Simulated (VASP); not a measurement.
# Lattice of YZn across functionals and dispersion corrections

Aim: relax YZn at several levels and hold each cell against experiment. The levels: PBEsol, LDA, PBE, r2SCAN and PBEsol + D3(BJ). LASPH is on for some levels and off for others; the table marks which. The start is a cell from a database of measured crystal structures.

Method: PBEsol; plane waves and PAW (Y_sv, Zn), in the first sound run; inputs show where later runs differ, in VASP 6.6.1.

The database entry behind the starting cell differs from later determinations by our own check (rounded, about 0.2 % short), so it need not match the best structure at ambient conditions.

### 1. The structure

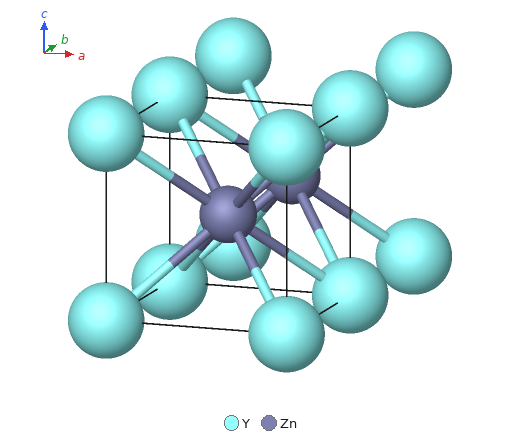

The starting structure, seen slightly off an axis (yttrium teal, zinc blue). 1×2×1 cells are drawn. Some periodic images of atoms are drawn too.

Coordinates:

```
Y Zn
1.0
     3.57000    0.00000    0.00000
     0.00000    3.57000    0.00000
     0.00000    0.00000    3.57000
Y Zn
1 1
Direct
  0.00000 0.00000 0.00000
  0.50000 0.50000 0.50000
```

### 2. Relaxation with PBEsol

The start need not lie at this functional's minimum. ISIF = 3 frees volume, shape and positions, and EDIFFG sets the threshold on forces and stress at which the search stops. PBEsol restores the gradient expansion of exchange and is tuned for the cells of solids.

INCAR

```
SYSTEM = YZn
PREC = Accurate
ENCUT = 520
EDIFF = 1E-06
NELM = 100
ISMEAR = -1
SIGMA = 0.05
LREAL = .FALSE.
ALGO = Normal
GGA = PS
NBANDS = 17
LORBIT = 11
LWAVE = .FALSE.
LCHARG = .FALSE.
KPAR = 2
IBRION = 2
NSW = 60
ISIF = 3
EDIFFG = -0.01
```

POSCAR

```
YZn
1.0
    3.5700000000      0.0000000000      0.0000000000
    0.0000000000      3.5700000000      0.0000000000
    0.0000000000      0.0000000000      3.5700000000
Y Zn
1 1
Direct
    0.0000000000      0.0000000000      0.0000000000
    0.5000000000      0.5000000000      0.5000000000
```

KPOINTS

```
Automatic mesh
0
Gamma
6 6 6
0 0 0
```

PAW data sets: Y_sv and Zn (PBE family, release 64).

Run with:

```sh
$ mpirun -np 2 vasp_std
```

The log of the run:

```text
[banner, memory and clock lines left out]
running    2 mpi-ranks, on    1 nodes
 distrk:  each k-point on    1 cores,    2 groups
 distr:  one band on    1 cores,    1 groups

 POSCAR found type information on POSCAR Y Zn
 POSCAR found :  2 types and       2 ions
|                                                                             |
|               ----> ADVICE to this user running VASP <----                  |
|                                                                             |
|     You enforced a specific xc type in the INCAR file but a different       |
|     [... a line on the potential file left out ...]
|     I HOPE YOU KNOW WHAT YOU ARE DOING!                                     |
|                                                                             |

 LDA part: xc-table for (Slater+PW92), standard interpolation
 POSCAR, INCAR and KPOINTS ok, starting setup
 FFT: planning ... GRIDC
 FFT: planning ... GRID_SOFT
 FFT: planning ... GRID
 WAVECAR not read
 entering main loop
       N       E                     dE             d eps       ncg     rms          rms(c)
DAV:   1     0.107697415443E+03    0.10770E+03   -0.11542E+04   680   0.157E+03
DAV:   2    -0.479838444686E+01   -0.11250E+03   -0.10976E+03   754   0.315E+02
DAV:   3    -0.954131322104E+01   -0.47429E+01   -0.46945E+01   871   0.627E+01
DAV:   4    -0.964587424033E+01   -0.10456E+00   -0.10428E+00   934   0.712E+00
DAV:   5    -0.964687068407E+01   -0.99644E-03   -0.99595E-03   873   0.652E-01    0.293E+01
DAV:   6    -0.920657359310E+01    0.44030E+00   -0.12252E+00   861   0.150E+01    0.176E+01
DAV:   7    -0.915472976596E+01    0.51844E-01   -0.66886E-01   943   0.662E+00    0.374E+00
DAV:   8    -0.913859110275E+01    0.16139E-01   -0.11095E-01   862   0.407E+00    0.798E-01
DAV:   9    -0.913453119693E+01    0.40599E-02   -0.31129E-02   750   0.135E+00    0.195E-01
DAV:  10    -0.913444571091E+01    0.85486E-04   -0.18942E-03   776   0.291E-01    0.605E-02
DAV:  11    -0.913444752357E+01   -0.18127E-05   -0.89451E-05   934   0.859E-02    0.214E-02
DAV:  12    -0.913444869154E+01   -0.11680E-05   -0.42985E-06   814   0.156E-02    0.144E-02
DAV:  13    -0.913444802851E+01    0.66303E-06   -0.18396E-06   586   0.105E-02
   1 F= -.91344480E+01 E0= -.91263283E+01  d E =-.913445E+01
 curvature:   0.00 expect dE= 0.000E+00 dE for cont linesearch  0.000E+00
 trial: gam= 0.00000 g(F)=  0.000E+00 g(S)=  0.365E-01 ort = 0.000E+00 (trialstep = 0.100E+01)
 search vector abs. value=  0.365E-01
 bond charge predicted
       N       E                     dE             d eps       ncg     rms          rms(c)
DAV:   1    -0.992098332754E+01   -0.78653E+00   -0.10595E+01   941   0.366E+01    0.693E+00
DAV:   2    -0.926014509683E+01    0.66084E+00   -0.36200E+00   708   0.336E+01    0.233E+00
DAV:   3    -0.915200658543E+01    0.10814E+00   -0.52094E-01   935   0.823E+00    0.129E+00
DAV:   4    -0.914300187174E+01    0.90047E-02   -0.66132E-02  1054   0.156E+00    0.842E-01
DAV:   5    -0.914691071392E+01   -0.39088E-02   -0.11357E-02   985   0.869E-01    0.230E-01
DAV:   6    -0.914775996323E+01   -0.84925E-03   -0.34175E-03  1139   0.445E-01    0.105E-01
DAV:   7    -0.914780275445E+01   -0.42791E-04   -0.21662E-04   749   0.188E-01    0.285E-02
DAV:   8    -0.914780912263E+01   -0.63682E-05   -0.53486E-05   944   0.575E-02    0.156E-02
DAV:   9    -0.914780913046E+01   -0.78248E-08   -0.22752E-06   635   0.116E-02
   2 F= -.91478091E+01 E0= -.91393839E+01  d E =-.133611E-01
 trial-energy change:   -0.013361  1 .order   -0.012805   -0.036484    0.010875
 step:   0.7824(harm=  0.7704)  dis= 0.00000  next Energy=    -9.148987 (dE=-0.145E-01)
 bond charge predicted
       N       E                     dE             d eps       ncg     rms          rms(c)
DAV:   1    -0.918433274661E+01   -0.36524E-01   -0.50914E-01   965   0.851E+00    0.146E+00
DAV:   2    -0.915294887397E+01    0.31384E-01   -0.12224E-01   714   0.476E+00    0.501E-01
DAV:   3    -0.914887267347E+01    0.40762E-02   -0.21081E-02  1044   0.112E+00    0.284E-01
DAV:   4    -0.914875319718E+01    0.11948E-03   -0.15382E-03  1153   0.294E-01    0.190E-01
DAV:   5    -0.914899293846E+01   -0.23974E-03   -0.67376E-04  1058   0.160E-01    0.481E-02
DAV:   6    -0.914901396409E+01   -0.21026E-04   -0.84565E-05  1139   0.761E-02    0.145E-02
DAV:   7    -0.914901323831E+01    0.72578E-06   -0.63075E-06   695   0.255E-02
   3 F= -.91490132E+01 E0= -.91406899E+01  d E =-.145652E-01
 curvature:  -0.38 expect dE=-0.230E-05 dE for cont linesearch -0.230E-05
 trial: gam= 0.00000 g(F)=  0.138E-63 g(S)=  0.599E-05 ort =-0.467E-03 (trialstep = 0.956E+00)
 search vector abs. value=  0.599E-05
 reached required accuracy - stopping structural energy minimisation
```

Run time: 17 s. Hardware: 2 MPI ranks of Intel Xeon Platinum 8259CL at 2.50GHz (Skylake/Cascade Lake), shared host; peak memory 0.33 GiB.

Lines that name or quote the potential files are left out of all logs, and their timing lines are given in words.

From OUTCAR (step 2):

```text
ion  position               nearest neighbor table
   1  0.000  0.000  0.000-   2 3.09   2 3.09   2 3.09   2 3.09   2 3.09   2 3.09   2 3.09   2 3.09

  LATTYP: Found a simple cubic cell.
 ALAT       =     3.5700000000

 Subroutine GETGRP returns: Found 48 space group operations
 (whereof 48 operations were pure point group operations)

The static configuration has the point symmetry O_h .

 Found     20 irreducible k-points:

   k-points           NKPTS =     20   k-points in BZ     NKDIM =     20   number of bands    NBANDS=     17

   dimension x,y,z NGX =    28 NGY =   28 NGZ =   28
   dimension x,y,z NGXF=    56 NGYF=   56 NGZF=   56

   ENCUT  =  520.0 eV  38.22 Ry    6.18 a.u.   6.64  6.64  6.64*2*pi/ulx,y,z

   NELECT =      23.0000    total number of electrons

 k-points in reciprocal lattice and weights: Automatic mesh
   0.00000000  0.00000000  0.00000000       0.005
   0.16666667  0.00000000  0.00000000       0.028
   0.33333333  0.00000000  0.00000000       0.028
   0.50000000  0.00000000  0.00000000       0.014
   0.16666667  0.16666667  0.00000000       0.056
   0.33333333  0.16666667  0.00000000       0.111
   0.50000000  0.16666667  0.00000000       0.056
   0.33333333  0.33333333  0.00000000       0.056
   0.50000000  0.33333333  0.00000000       0.056
[...]
0.50000000  0.50000000  0.33333333       0.028
   0.50000000  0.50000000  0.50000000       0.005

 average (electrostatic) potential at core
       1 -37.0990       2 -35.8533

 E-fermi :   3.2936

 k-point     1 :       0.0000    0.0000    0.0000
  band No.  band energies     occupation
    ...
      8      -3.6511      2.00000
      9      -3.6511      2.00000
     10      -3.6511      2.00000
     11       3.1999      1.73390
     12       3.1999      1.73390
     13       7.7217      0.00000
     14       7.7217      0.00000
     15       7.7217      0.00000
     16       8.1228      0.00000
     17       8.1228      0.00000

 k-point     2 :       0.1667    0.0000    0.0000
  band No.  band energies     occupation
    ...
      8      -3.6591      2.00000
      9      -3.6454      2.00000
     10      -3.4898      2.00000
     11       3.0219      1.99131
     12       3.2993      0.94278
     13       6.2445      0.00000
     14       6.2445      0.00000
     15       7.2490      0.00000
     16       7.7527      0.00000
     17       9.8739      0.00000

 k-point     3 :       0.3333    0.0000    0.0000
  band No.  band energies     occupation
    ...
      7      -3.6747      2.00000
      8      -3.6747      2.00000
      9      -3.6341      2.00000
     10      -2.3042      2.00000
     11       1.5843      2.00000
     12       3.5240      0.01973
     13       5.1164      0.00000
     14       5.1164      0.00000
     15       7.7985      0.00000
     16       7.8169      0.00000
    ...

  Total        0.0090954      0.0090954      0.0090954     -0.0000000     -0.0000000      0.0000000
  in kB        0.3335071      0.3335071      0.3335071     -0.0000000     -0.0000000      0.0000000
  external PRESSURE =       0.3335071 kB  Pullay stress =       0.0000000 kB

  energy-cutoff  :      520.00
  volume of cell :       43.69
      direct lattice vectors                 reciprocal lattice vectors
     3.522161671 -0.000000000 -0.000000000     0.283916553 -0.000000000 -0.000000000
     0.000000000  3.522161671 -0.000000000     0.000000000  0.283916553 -0.000000000
     0.000000000  0.000000000  3.522161671     0.000000000  0.000000000  0.283916553

 POSITION                                       TOTAL-FORCE (eV/Angst)
 -----------------------------------------------------------------------------------
      0.00000      0.00000      0.00000        -0.000000      0.000000      0.000000
      1.76108      1.76108      1.76108         0.000000      0.000000      0.000000
 -----------------------------------------------------------------------------------
    total drift:                                0.000000      0.000000      0.000000

  FREE ENERGIE OF THE ION-ELECTRON SYSTEM (eV)
  ---------------------------------------------------
  free  energy   TOTEN  =        -9.1490132383 eV

  energy  without entropy=       -9.1323666358  energy(sigma->0) =       -9.14068994

 reached required accuracy - stopping structural energy minimisation

 total charge
# of ion       s       p       d       f       tot
--------------------------------------------------
    1        2.234   6.339   0.976   0.020   9.569
    2        0.682   0.443   9.683   0.000  10.807
--------------------------------------------------
tot          2.916   6.782  10.658   0.020  20.376

[... 3 further parts left out ...]
```

This run has no spin polarisation. Its electron count is odd, so without a moment it is a metal by construction. The k-mesh is coarse for a metal. The PAW data sets were made with PBE, which is usual practice but a small mismatch for other functionals. The run keeps the 48 symmetry operations of its start, so it cannot find a distortion of lower symmetry.

The steps of the relaxation:

| step | energy less that of the first step (eV) | largest force (eV/Å) | pressure (GPa) | volume (Å³) |
| --- | --- | --- | --- | --- |
| 1 | 0.0000 | 0.0000 | -2.50 | 45.50 |
| 2 | -0.0134 | 0.0000 | 0.78 | 43.20 |
| 3 | -0.0146 | 0.0000 | 0.03 | 43.69 |

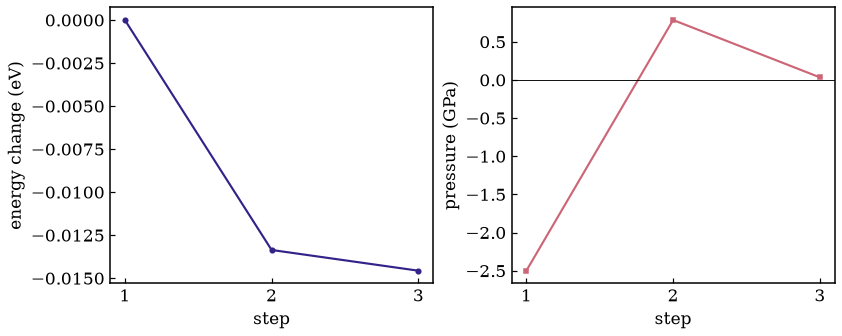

Energy and pressure along the relaxation.

```csv
"conventional cell, symmetrised",before,after,change
a (Å),3.570,3.522,-1.3 %
b (Å),3.570,3.522,-1.3 %
c (Å),3.570,3.522,-1.3 %
volume (Å³/atom),22.75,21.85,-4.0 %
```

Final coordinates:

```xyz
2
Lattice="3.5222 0.0000 0.0000 0.0000 3.5222 0.0000 0.0000 0.0000 3.5222" Properties=species:S:1:pos:R:3 pbc="T T T"
Y     0.0000    0.0000    0.0000
Zn    1.7611    1.7611    1.7611
```

Numbers from this step:

```
electrons                       : 23
bands                           : 17
irreducible k-points            : 20
symmetry operations             : 48
free energy (TOTEN)             : -9.149 eV
energy at zero smearing         : -9.141 eV
Fermi energy                    : 3.294 eV
pressure                        : 0.03335 GPa
metallic                        : yes
SCF cycles over all ionic steps : 29
```

It ends with forces that vanish by symmetry and a pressure of 0.03 GPa. The volume lies -4.0 % from that of the database's start, which holds the thermal and zero-point expansion of its experiment. The conventional cell has a = 3.522 Å.

[end of part 1 of 3]

[Lines on the potential files, build, host, timing and source positions are cut from VASP's logs without a mark.]

[Logs are printed without paths, hosts, clocks, repeated set-up lines and the standing remarks that a program may print on its own settings, such as how far it seeks lower states.]

[Hosts, paths, dates, database ids (printed as entryN), source tags and the programs' standing remarks are cut or masked in the printed files.]

[A measured line is paired with the nearest computed mode of its activity, which favours agreement.]

[In band tables of VASP the shares of atoms and orbitals are scaled to a sum of 1 inside the atoms' spheres.]
